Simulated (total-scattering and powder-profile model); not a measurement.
# Thermal motion in the pair distribution function of BiAu₂

Maldonite (BiAu₂) in the cubic space group Fd3̄m; a = 7.942 Å. G(r) was computed for X-rays from the same positions with three strengths of thermal motion, and cut at Q = 18 Å⁻¹.

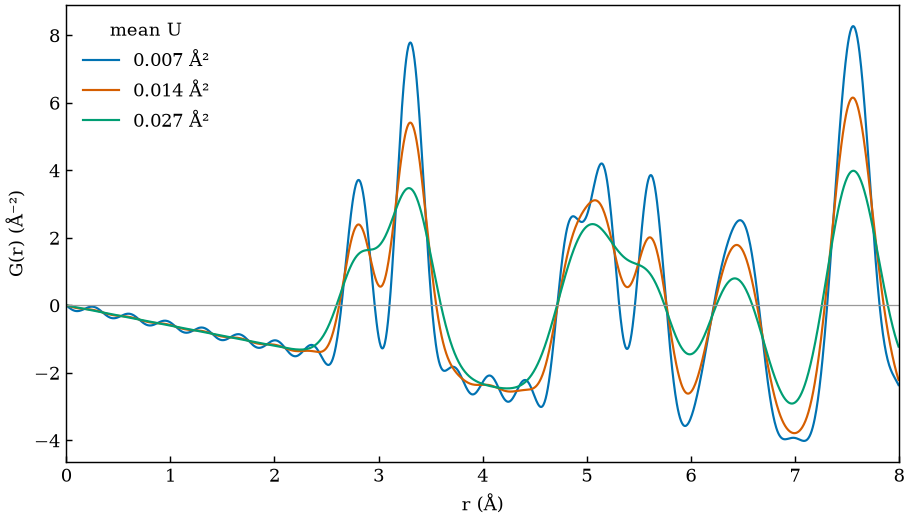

The highest peak shown, at 7.56 Å, sinks from 8.3 to 4.0 Å⁻² as the mean square displacement of the atoms (along one direction) goes from 0.007 to 0.027 Å². A pair's distance spreads by the displacements of both atoms, so its peak has the variance Uᵢ + Uⱼ; the number of pairs, and with it the area, stays. The model lets near neighbours move partly together, which keeps the first peaks sharper than the far ones.
